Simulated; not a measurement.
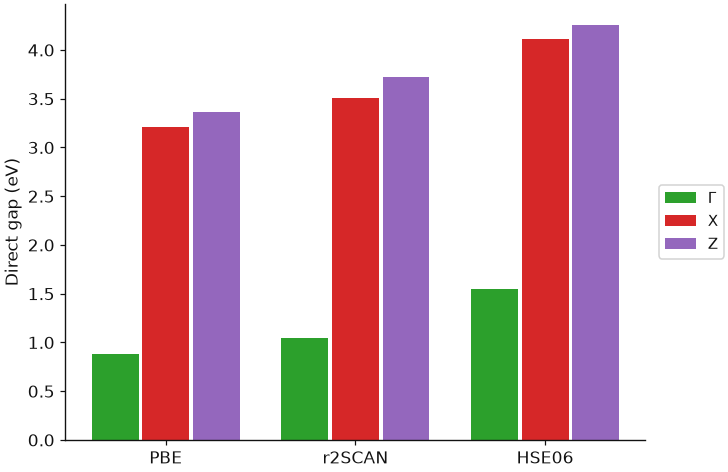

Direct gap at each named k point, by several methods on one cell of P, space group P2_1/c, 4 atoms in the cell, relaxed with r2SCAN+rVV10, then under +4.71 % shear xy strain; a = 3.29 Å, b = 34.88 Å, c = 4.59 Å, α = 90.00°, β = 90.00°, γ = 87.30°. All runs are without spin-orbit coupling and carry no moments. Points keep the names that they have in the unstrained cell. The names follow the standardised cell of this lattice; in reduced coordinates of the cell that was run, X is (0.5, 0, 0) and Z is (0, 0, 0.5).

Does HSE06 open these direct gaps by one amount over PBE?

The shifts are +0.67 eV at Γ, +0.90 eV at X and +0.90 eV at Z, and at points that aren't plotted +0.93 eV (U), +0.67 eV (Y) and +0.90 eV (T): over the named points that both runs hold, a spread of 0.26 eV on a mean of 0.83 eV, so one shift describes them only roughly.

How do the methods rank at Γ?

From low to high: PBE 0.88, r2SCAN 1.05, HSE06 1.55 eV.

| method | program | Γ (eV) | X (eV) | Z (eV) |
| --- | --- | --- | --- | --- |
| PBE | unnamed code | 0.88 | 3.21 | 3.36 |
| r2SCAN | unnamed code | 1.05 | 3.51 | 3.72 |
| HSE06 | unnamed code | 1.55 | 4.11 | 4.26 |

Settings. PBE: built-in PAW set, 8×2×6 k mesh, 420 eV cutoff, Fermi-Dirac smearing of 0.02 eV. r2SCAN: built-in PAW set, 8×2×6 k mesh, 500 eV cutoff, fixed occupations. HSE06: built-in PAW set, 6×1×4 k mesh, 420 eV cutoff, fixed occupations.

The cell comes from a database of computed structures, and whether it is the stable form of this composition wasn't checked. LDA, GGA and most meta-GGA functionals understate gaps. r2SCAN and HSE06: the PAW data sets were made with another functional. HSE06: the k mesh is thin for exact exchange. The names follow the standardised cell of this lattice; in reduced coordinates of the cell that was run, U is (0.5, 0, 0.5), Y is (0, 0.5, 0) and T is (0, 0.5, 0.5).

Wall-clock times with 4 atoms in the input: PBE single point, 4 s; r2SCAN single point, 8.9 s; HSE06 single point, 2.3 min. They ran on 4 threads of Intel Xeon 6975P-C (Granite Rapids). Launch command: `dft run input.yaml --threads 4 --pin off --max-ram 4608MiB --backend cpu --events-out ev --progress --plain --runs-dir out`. This isn't a like-for-like benchmark. The hosts were shared, and the program was a development build.
